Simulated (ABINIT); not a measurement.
# TiPd: positron calculation (part 1 of 2)

- system: TiPd (2 atoms in the cell)
- method: Kohn-Sham DFT of a periodic cell, LDA-PZ, JTH PAW LDA v2.0, no spin polarisation (ABINIT 10.8.3)

The structure derives from a Materials Project entry.

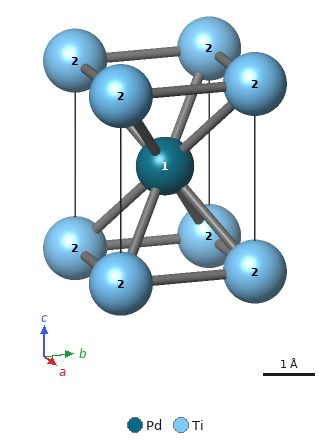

**Figure 1.** The structure (ball-and-stick view of the cell of the calculation, seen slightly off an axis; atoms are numbered from 1 in the order of the input). An atom can appear more than once, as a periodic image.

Input file:
```
ndtset 2

pp_dirpath "./"
pseudos "Pd.LDA_PW-JTH.xml, Ti.LDA_PW-JTH.xml"

structure "poscar:POSCAR"
natom 2

ecut 10.4
pawecutdg 20.8

ixc 2

nstep 80

iomode 3
prteig 0
prtebands 0
prtwf 0

kptopt1 1
ngkpt1 6 6 5
nshiftk1 1
shiftk1 0.0 0.0 0.0
nband1 19
occopt1 4
tsmear1 0.1 eV
tolvrs1 1.0e-10
prtden1 1

positron2 1
ixcpositron2 11
getden2 1
kptopt2 0
nkpt2 1
kpt2 0.0 0.0 0.0
nband2 1
occopt2 2
occ2 1.0
posocc2 1.0
toldfe2 1.0e-7
nline2 10
nnsclo2 2
optforces2 0
optstress2 0
prtden2 0
```

File POSCAR:
```
TiPd
1.0
    2.8147090400      0.0000000000      0.0000000000
    0.0000000000      2.8147090400      0.0000000000
    0.0000000000      0.0000000000      3.8657642400
Pd Ti
1 1
Direct
    0.5000000000      0.5000000000      0.5000000000  Pd
    0.0000000000      0.0000000000      0.0000000000  Ti
```

Hardware: 1 thread of Arm Neoverse V2, 24 GiB of memory available, shared host.

Run as:
```bash
abinit run.abi > log 2>&1
```

What the program printed:
```
.Version 10.8.3 of ABINIT
 DATASET    1 : space group P4/m m m (#123); Bravais tP (primitive tetrag.)
================================================================================
 Values of the parameters that define the memory need for DATASET  1.
     intxc =       0    ionmov =       0      iscf =      17    lmnmax =      18
     lnmax =       6     mgfft =      24  mpssoang =       3    mqgrid =    3001
     natom =       2  nloc_mem =       2    nspden =       1   nspinor =       1
    nsppol =       1      nsym =      16    n1xccc =       1    ntypat =       2
    occopt =       4   xclevel =       1
       mpw =         344          nfft =        6144          nkpt =          30
 PAW method is used; the additional fine FFT grid is defined by:
   mgfftf=        30    nfftf =     17280
================================================================================
================================================================================

 DATASET    2 : space group P4/m m m (#123); Bravais tP (primitive tetrag.)
================================================================================
 Values of the parameters that define the memory need for DATASET  2.
     intxc =       0    ionmov =       0      iscf =      17    lmnmax =      18
     lnmax =       6     mgfft =      24  mpssoang =       3    mqgrid =    3001
     natom =       2  nloc_mem =       2    nspden =       1   nspinor =       1
    nsppol =       1      nsym =      16    n1xccc =       1    ntypat =       2
    occopt =       2   xclevel =       1
       mpw =         168          nfft =        6144          nkpt =           1
 PAW method is used; the additional fine FFT grid is defined by:
   mgfftf=        30    nfftf =     17280
================================================================================
================================================================================

--------------------------------------------------------------------------------
------------- Echo of variables that govern the present computation ------------
--------------------------------------------------------------------------------
 -outvars: echo values of preprocessed input variables --------
            acell      1.0000000000E+00  1.0000000000E+00  1.0000000000E+00 Bohr
              amu      1.06420000E+02  4.78800000E+01
             ecut      1.04000000E+01 Hartree
           getden1          0
           getden2          1
              ixc           2
      ixcpositron1          1
      ixcpositron2         11
           jdtset        1    2
           kptopt1          1
           kptopt2          0
         kptrlatt        6    0    0      0    6    0      0    0    5
          kptrlen1     3.19141753E+01
          kptrlen2     3.00000000E+01
            natom           2
            nband1         19
            nband2          1
           ndtset           2
            ngfft          16      16      24
          ngfftdg          24      24      30
             nkpt1         30
             nkpt2          1
            nline1          4
            nline2         10
           nnsclo1          0
           nnsclo2          2
            nstep          80
             nsym          16
           ntypat           2
           occopt1          4
           occopt2          2
        optforces1          2
        optforces2          0
        optstress1          1
        optstress2          0
        pawecutdg      2.08000000E+01 Hartree
         positron1          0
         positron2          1
           prtden1          1
           prtden2          0
        prtebands           0
           prteig           0
            prtwf           0
            rprim      5.3190292097E+00  0.0000000000E+00  0.0000000000E+00
                       0.0000000000E+00  5.3190292097E+00  0.0000000000E+00
                       0.0000000000E+00  0.0000000000E+00  7.3052356809E+00
           shiftk1     0.00000000E+00  0.00000000E+00  0.00000000E+00
           shiftk2     5.00000000E-01  5.00000000E-01  5.00000000E-01
          spgroup         123
           toldfe1     0.00000000E+00 Hartree
           toldfe2     1.00000000E-07 Hartree
           tolvrs1     1.00000000E-10
           tolvrs2     0.00000000E+00
           tsmear1     3.67493222E-03 Hartree
           tsmear2     1.00000000E-02 Hartree
            typat      1  2
           useylm           1
           xangst      1.4073545200E+00  1.4073545200E+00  1.9328821200E+00
                       0.0000000000E+00  0.0000000000E+00  0.0000000000E+00
            xcart      2.6595146049E+00  2.6595146049E+00  3.6526178405E+00
                       0.0000000000E+00  0.0000000000E+00  0.0000000000E+00
             xred      5.0000000000E-01  5.0000000000E-01  5.0000000000E-01
                       0.0000000000E+00  0.0000000000E+00  0.0000000000E+00
            znucl       46.00000   22.00000

================================================================================

 chkinp: Checking input parameters for consistency, jdtset=   1.

 chkinp: Checking input parameters for consistency, jdtset=   2.

================================================================================
== DATASET  1 ==================================================================

--- !DatasetInfo
iteration_state: {dtset: 1, }
dimensions: {natom: 2, nkpt: 30, mband: 19, nsppol: 1, nspinor: 1, nspden: 1, mpw: 344, }
cutoff_energies: {ecut:  10.4, pawecutdg:  20.8, }
electrons: {nelect:   3.00000000E+01, charge:   0.00000000E+00, occopt:   4.00000000E+00, tsmear:   3.67493222E-03, }
meta: {optdriver: 0, ionmov: 0, optcell: 0, iscf: 17, paral_kgb: 0, }
...

 Exchange-correlation functional for the present dataset will be:
  LDA: Perdew-Zunger-Ceperley-Alder - ixc=2
  J.P.Perdew and A.Zunger, PRB 23, 5048 (1981)

 Real(R)+Recip(G) space primitive vectors, cartesian coordinates (Bohr,Bohr^-1):
 R(1)=  5.3190292  0.0000000  0.0000000  G(1)=  0.1880042  0.0000000  0.0000000
 R(2)=  0.0000000  5.3190292  0.0000000  G(2)=  0.0000000  0.1880042  0.0000000
 R(3)=  0.0000000  0.0000000  7.3052357  G(3)=  0.0000000  0.0000000  0.1368881
 Unit cell volume ucvol=  2.0668025E+02 bohr^3
 Angles (23,13,12)=  9.00000000E+01  9.00000000E+01  9.00000000E+01 degrees

 Coarse grid specifications (used for wave-functions):

 getcut: wavevector=  0.0000  0.0000  0.0000  ngfft=  16  16  24
         ecut(hartree)=     10.400   => boxcut(ratio)=   2.07208

 Fine grid specifications (used for densities):

 getcut: wavevector=  0.0000  0.0000  0.0000  ngfft=  24  24  30
         ecut(hartree)=     20.800   => boxcut(ratio)=   2.00028

--- Pseudopotential description ------------------------------------------------
- pspini: atom type   1  psp file is ./Pd.LDA_PW-JTH.xml
 Pseudopotential format is: paw10
 basis_size (lnmax)=  6 (lmn_size= 18), orbitals=   0   0   1   1   2   2
 Spheres core radius: rc_sph= 2.51164926
 Shapefunction is SIN type: shapef(r)=[sin(pi*r/rshp)/(pi*r/rshp)]**2
 Radius for shape functions =  2.51164926
 Compensation charge density is not taken into account in XC energy/potential

- pspini: atom type   2  psp file is ./Ti.LDA_PW-JTH.xml
 Pseudopotential format is: paw10
 basis_size (lnmax)=  6 (lmn_size= 18), orbitals=   0   0   1   1   2   2
 Spheres core radius: rc_sph= 2.30802695
 Shapefunction is BESSEL type: shapef(r,l)=aa(1,l)*jl(q(1,l)*r)+aa(2,l)*jl(q(2,l)*r)
 Radius for shape functions =  2.01037111
 Compensation charge density is not taken into account in XC energy/potential

   2.08991661E+03                                ecore*ucvol(ha*bohr**3)
--------------------------------------------------------------------------------

================================================================================

--- !BeginCycle
iteration_state: {dtset: 1, }
solver: {iscf: 17, nstep: 80, nline: 4, wfoptalg: 10, }
tolerances: {tolvrs: 1.00E-10, }
...

     iter   Etot(hartree)      deltaE(h)  residm     nres2
 ETOT  1  -182.13677166996    -1.821E+02 4.982E+01 5.138E+01
 ETOT  2  -189.18639960648    -7.050E+00 2.966E-01 6.687E+01
 ETOT  3  -187.94365468739     1.243E+00 3.523E-01 1.638E+01
 ETOT  4  -187.87673197851     6.692E-02 5.987E-01 1.792E+01
 ETOT  5  -187.86590240580     1.083E-02 8.792E-02 6.413E+00
 ETOT  6  -187.89088274815    -2.498E-02 1.994E-02 6.801E+00
 ETOT  7  -187.83665855801     5.422E-02 2.294E-02 2.009E+00
 ETOT  8  -187.82055889297     1.610E-02 4.151E-02 1.608E-02
 ETOT  9  -187.82171711286    -1.158E-03 1.128E-03 2.649E-02
 ETOT 10  -187.82332985920    -1.613E-03 2.736E-03 3.328E-01
 ETOT 11  -187.82138490708     1.945E-03 1.504E-03 1.744E-02
 ETOT 12  -187.82143245535    -4.755E-05 1.904E-03 3.468E-03
 ETOT 13  -187.82142459825     7.857E-06 7.876E-04 3.461E-03
 ETOT 14  -187.82155839081    -1.338E-04 3.750E-04 2.678E-02
 ETOT 15  -187.82144645928     1.119E-04 1.256E-04 5.092E-03
 ETOT 16  -187.82140714344     3.932E-05 1.437E-04 7.377E-04
 ETOT 17  -187.82140474556     2.398E-06 4.491E-05 1.774E-04
 ETOT 18  -187.82140419559     5.500E-07 4.448E-05 1.036E-04
 ETOT 19  -187.82140372453     4.711E-07 1.368E-05 4.055E-05
 ETOT 20  -187.82140350816     2.164E-07 2.521E-05 1.058E-05
 ETOT 21  -187.82140343266     7.550E-08 7.763E-06 3.655E-07
 ETOT 22  -187.82140343856    -5.895E-09 1.478E-05 1.125E-07
 ETOT 23  -187.82140343854     1.592E-11 1.000E-05 6.734E-08
 ETOT 24  -187.82140343810     4.387E-10 9.405E-06 3.282E-09
 ETOT 25  -187.82140343812    -1.981E-11 1.545E-05 3.717E-10
 ETOT 26  -187.82140343812     1.421E-12 1.420E-05 6.746E-11

 At SCF step   26       nres2   =  6.75E-11 < tolvrs=  1.00E-10 =>converged.

 Cartesian components of stress tensor (hartree/bohr^3)
  sigma(1 1)=  6.76751234E-04  sigma(3 2)=  0.00000000E+00
  sigma(2 2)=  6.76751234E-04  sigma(3 1)=  0.00000000E+00
  sigma(3 3)=  5.60567976E-04  sigma(2 1)=  0.00000000E+00

--- !ResultsGS
iteration_state: {dtset: 1, }
comment   : Summary of ground state results
lattice_vectors:
- [  5.3190292,   0.0000000,   0.0000000, ]
- [  0.0000000,   5.3190292,   0.0000000, ]
- [  0.0000000,   0.0000000,   7.3052357, ]
lattice_lengths: [   5.31903,    5.31903,    7.30524, ]
lattice_angles: [ 90.000,  90.000,  90.000, ] # degrees, (23, 13, 12)
lattice_volume:   2.0668025E+02
convergence: {deltae:  1.421E-12, res2:  6.746E-11, residm:  1.420E-05, diffor: null, }
etotal    :  -1.87821403E+02
entropy   :   0.00000000E+00
fermie    :   3.84535654E-01
cartesian_stress_tensor: # hartree/bohr^3
- [  6.76751234E-04,   0.00000000E+00,   0.00000000E+00, ]
- [  0.00000000E+00,   6.76751234E-04,   0.00000000E+00, ]
- [  0.00000000E+00,   0.00000000E+00,   5.60567976E-04, ]
pressure_GPa:  -1.8771E+01
xred      :
- [  5.0000E-01,   5.0000E-01,   5.0000E-01, Pd]
- [  0.0000E+00,   0.0000E+00,   0.0000E+00, Ti]
cartesian_forces: # hartree/bohr
- [ -0.00000000E+00,  -0.00000000E+00,  -0.00000000E+00, ]
- [ -0.00000000E+00,  -0.00000000E+00,  -0.00000000E+00, ]
force_length_stats: {min:   0.00000000E+00, max:   0.00000000E+00, mean:   0.00000000E+00, }
...

 Integrated electronic density in atomic spheres:
 ------------------------------------------------
 Atom  Sphere_radius  Integrated_density
    1        2.51165         17.02576724
    2        2.30803         10.16990287

================================================================================

 ----iterations are completed or convergence reached----
```
